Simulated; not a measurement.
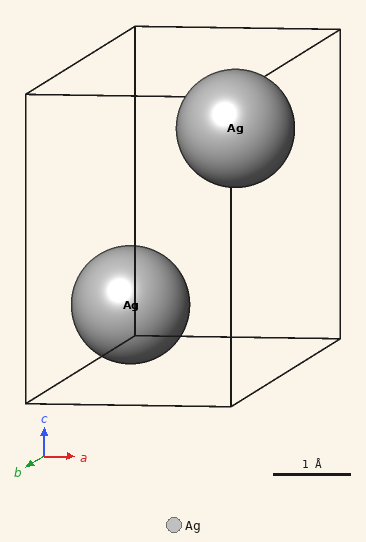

The structure as given in the input (spheres-only view of the cell of the calculation, seen at an oblique angle).

# Run report: Ag, single-point calculation

System: Ag (P6₃/mmc, 2 atoms in the cell).
Method: DFT, PBE, plane waves, PAW, no spin polarisation.

The structure derives from an entry of the Crystallography Open Database.

**Input file**
```yaml
crystal:
  lattice:
    - [2.6994428581, 0.0, 0.0]
    - [-1.349721429, 2.3377860912, 0.0]
    - [0.0, 0.0, 4.4151516845]
  atoms:
    - { symbol: Ag, position: [0.3333333333, 0.6666666667, 0.25] }
    - { symbol: Ag, position: [0.6666666667, 0.3333333333, 0.75] }
basis:
  ecutwfc: 420
kpoints:
  mp_grid: { grid: [24, 24, 12] }
hamiltonian:
  xc: pbe
scf:
  occupations: { method: fermi_dirac, width: 0.001 }
output:
  forces: true
  eigenvalues: true
  stress: true
```

Machine: 2 threads of Intel Xeon @ 2.50GHz (Skylake/Cascade Lake), 12 GiB of memory available, shared host.

Run as:
```bash
dft run input.yaml --threads 2 --pin off --max-ram 5120MiB --backend cpu --events-out ev --progress --plain --runs-dir out
```

**The program's output**
```
Engine: dft, x86_64-unknown-linux-gnu
Pseudopotentials: kind: paw
Pseudopotential: Ag, paw, valence charge 19, recommended cutoff 420 eV (normal), Ag.paw
Functional definition: PBE
  parameter kappa = 0.804
  parameter beta = 0.06672455060314922
  exchange = pbe_x(kappa = kappa, mu = beta*pi^2/3)
  correlation = pbe_c(beta = beta)
Crystal: 2 atoms, lattice volume = 27.863 Å³
Basis set: ecut = 420 eV, 549 PW (Γ), exchange–correlation on 40×40×60 points (8 copies of the dense FFT grid, shifted against one another)
Bands: 23, of which v1, the nominal top of the filled ones, is band 19 counted from 1 (18 counted from 0)
Symmetry: 24 space group operations
Space group: P63/mmc (ITA 194), of the structure as read, at distance tolerance 3.0e-5 Å
k-points: 427 of 6912
Non-local potential: Ag, projectors of the file, l = 0: 3, l = 1: 2, l = 2: 2, l = 3: 1
PAW form: soft (Blöchl's): semilocal exchange-correlation on the pseudo side does not see the compensation charge
PAW one-centre angular grid: Ag, 590 points (default); XC on 64 Gauss nodes
Initial density: superposition of atomic densities (neutral atoms: chi_scale 0, normalization atom), corrected by the library's trained network
Initial wavefunctions: pseudopotential atomic-orbital guess
Functional: x = pbe(κ = 0.804, μ = 0.2195149727645171), c = pbe(β = 0.06672455060314922)
SCF iter   1: F=—  HF=-15180.239103 eV  |F-HF|=—  |Δ(HF+E_count)|=         —  Δρ=1.68e-3  dr2=1.53e-4  ethr=1.77e-3  ⟨swp⟩=4.8  Hψ=37768  notcnv=0
preconditioner: auto → none  [insulator: Δε(μ)=0.053 eV  Ē_g=13.209 eV  σ=0.001 eV  W_gap=0.75  n_scr=10 (ndim 8)  ℏωp=33.0 eV  f_vac=0.000  D(μ)=1.30/eV (n_scr^D=10)  ε∞_Penn≈7.2]
SCF iter   2: F=—  HF=-15180.239762 eV  |F-HF|=—  |Δ(HF+E_count)|=   6.59e-4  Δρ=8.77e-4  dr2=4.08e-5  ethr=4.02e-7  ⟨swp⟩=3.3  Hψ=26474  notcnv=0  defer=109
SCF iter   3: F=—  HF=-15180.239889 eV  |F-HF|=—  |Δ(HF+E_count)|=   1.28e-4  Δρ=8.22e-5  dr2=1.21e-6  ethr=1.07e-7  ⟨swp⟩=2.5  Hψ=16404  notcnv=0  defer=109
iter 4 did not close the SCF: its close was put off for the readings that it lacked (scf_convergence_deferred on its scf_iter line)
SCF iter   4: F=-15180.239889 eV  HF=-15180.239889 eV  |F-HF|=2.91e-8  |Δ(HF+E_count)|=   2.78e-7  Δρ=1.72e-5  dr2=5.33e-8  ethr=3.19e-9  ⟨swp⟩=2.0  Hψ=15634  notcnv=0  defer=109
iter 5 did not close the SCF: its close was put off for the readings that it lacked (scf_convergence_deferred on its scf_iter line)
SCF iter   5: F=-15180.239889 eV  HF=-15180.239889 eV  |F-HF|=3.80e-10  |Δ(HF+E_count)|=   6.12e-9  Δρ=2.46e-6  dr2=4.34e-10  ethr=1.40e-10  ⟨swp⟩=2.0  Hψ=14419  notcnv=0  defer=109
SCF iter   6: F=-15180.239889 eV  HF=-15180.239889 eV  |F-HF|=9.09e-12  |Δ(HF+E_count)|=  4.71e-10  Δρ=3.58e-7  dr2=9.11e-12  ethr=1.14e-12  ⟨swp⟩=1.7  Hψ=28376  notcnv=0
SCF 1 converged in 6 iterations: F = -15180.239889 eV  dr2 = 9.11e-12
  greatest PAW one-centre occupation: 1.000 electrons in one spin orbital (limit 2), on the Ag atom at site 1 (counted from 0), in its partial waves of l = 0
```

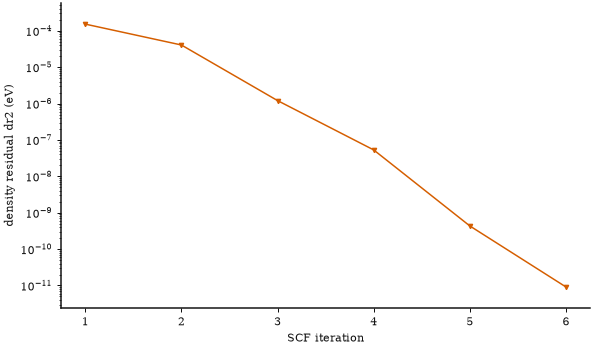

Convergence of the self-consistent field: density residual dr2 against the SCF iteration. The residual falls at every step.

```
SCF converged after 6 iterations
Free energy (F): -15180.239889 eV
Harris-Foulkes:  -15180.239889 eV  (|F-HF|=9.09e-12)
Internal energy: -15180.239885 eV  (E = F + TS)
E sigma→0 (E₀):  -15180.239887 eV
Entropy (-TS):   -0.000004 eV (-0.002 meV/atom)
Fermi energy:    22.570846 eV
--- Per-component energies (eV) ---
  E_band       = -298.810899
  E_kinetic    = 1063.338343
  E_local      = -3747.298791  (includes V_loc(G=0)·N_el)
  E_nonlocal   = 158.640825
  E_hartree    = 1761.912327
  E_xc         = -374.103758
  E_vxc        = -475.871070  (∫ρ·V_xc dr)
  E_paw        = -7803.225675  (= ΣΔE_a)
  E_vpaw       = -821.445507  (= ΣTr[D̂ρ^β])
  E_aug_tail   = 0.000628  (compensation charges beyond the density's cutoff)
  E_ewald      = -6239.503783
  E_smearing   = -0.000004  (= −TS)
  E_closure    = -0.000000  (closes the sum)
  Σ components = -15180.239889   (vs F -15180.239889, Δ=0.00e0)
--- Forces (eV/Å), atoms counted from 1 ---
  atom   1  Ag     0.00000000     0.00000000     0.00000000
  atom   2  Ag    -0.00000000    -0.00000000     0.00000000
  max |Σ_I F_I| component: 1.16e-18 eV/Å
--- Stress (GPa, compression-positive) ---
       45.872706       0.000000       0.000000
        0.000000      45.872706       0.000000
        0.000000       0.000000      46.373225
  P = ⅓ Tr σ = 46.0395 GPa (460.395 kbar)
--- Band table (eV; the first three rows and the last of 427) ---
  k-point 0: bands = ["-70.0780", "-70.0324", "-33.7313", "-33.4264", "-33.4264", "-33.3760", "-33.3749", "-33.3749", "13.0964", "14.6230", "16.8157", "16.9450", "16.9450", "17.2932", "17.2932", "17.8015", "17.8015", "19.2344", "19.2344", "21.4849", "27.3540", "38.3960", "40.4615"]
  k-point 1: bands = ["-70.0772", "-70.0332", "-33.7253", "-33.4255", "-33.4255", "-33.3821", "-33.3758", "-33.3758", "13.1613", "14.6394", "16.7983", "16.9229", "16.9229", "17.2717", "17.2717", "17.8556", "17.8556", "19.2284", "19.2284", "21.1417", "27.7914", "38.2816", "40.5431"]
  k-point 2: bands = ["-70.0750", "-70.0355", "-33.7078", "-33.4230", "-33.4230", "-33.4001", "-33.3784", "-33.3784", "13.3515", "14.6849", "16.7520", "16.8753", "16.8753", "17.2121", "17.2121", "17.9968", "17.9968", "19.2063", "19.2063", "20.3317", "28.8839", "38.0247", "40.4115"]
  k-point 426: bands = ["-70.0206", "-70.0206", "-33.6615", "-33.6615", "-33.5920", "-33.5920", "-33.4462", "-33.4462", "15.6760", "15.6760", "16.1789", "16.1789", "16.9906", "16.9906", "17.8296", "17.8296", "19.2953", "19.2953", "27.2517", "27.2517", "29.0382", "29.0382", "29.8519"]
```

**Summary**

| quantity | value |
| --- | --- |
| outcome | converged |
| space group (tolerance 0.01 Å) | P6₃/mmc (194) |
| electrons treated | 38 |
| free energy | −15180.2399 eV |
| Fermi energy | 22.571 eV |
| gap on the k-point mesh | none (metallic) |
| pressure | 46.04 GPa |
| largest force (length of the vector) | under 0.001 eV/Å |
| wall time | 9.1 s (CPU time 18 s) |
| peak memory | 0.54 GiB |

**Remarks**

Settings chosen away from the usual ones: scf.occupations.method set to fermi_dirac (from gaussian); scf.occupations.width set to 0.001 (from 0.15). The cell is under a pressure of 46 GPa at this level, so it is not at its equilibrium volume.
